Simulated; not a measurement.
System: the scandium ion Sc³⁺, configuration [Ar]. The calculation used the in-house radial solver at this level: scalar-relativistic Kohn-Sham, r2SCAN, spin-unpolarised, spherical densities, finite nucleus.

```
Z 21
configuration [Ar]
relativity scalar-relativistic
functional r2scan,r2scan
spin unpolarised
nucleus finite rms 3.5459 fm
c 137.035999084
```

The run was one of a batch (task.json lists them), launched with:
```bash
python run_ks.py task.json out
```

Wanted: the reduced density gradient s and the kinetic indicator α = (τ − τW)/τunif, the ingredients of GGAs and meta-GGAs.

s starts near 0.46 at the inner end, has maxima between the shells at r = 0.080 bohr (0.81) and 0.46 bohr (1.01), and grows in the tail, to 8.4 at 2.9 bohr (off the top of the plot). α peaks at r = 0.11 bohr (1.7) and 0.58 bohr (2.9), where shells overlap, and is small where one s orbital dominates. In the tail α rises again, to 6.1 at the end, as it does where the highest occupied level has l > 0.

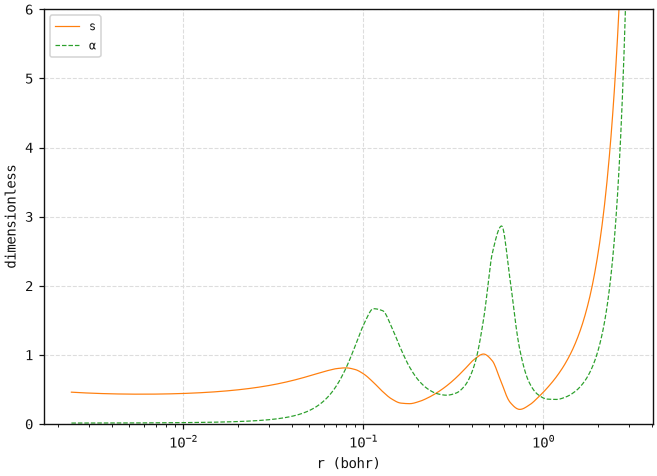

Run time: the run behind this took 0.07 s (wall time) on one thread of Arm Neoverse N1. The host was shared with other jobs, which can slow a run.
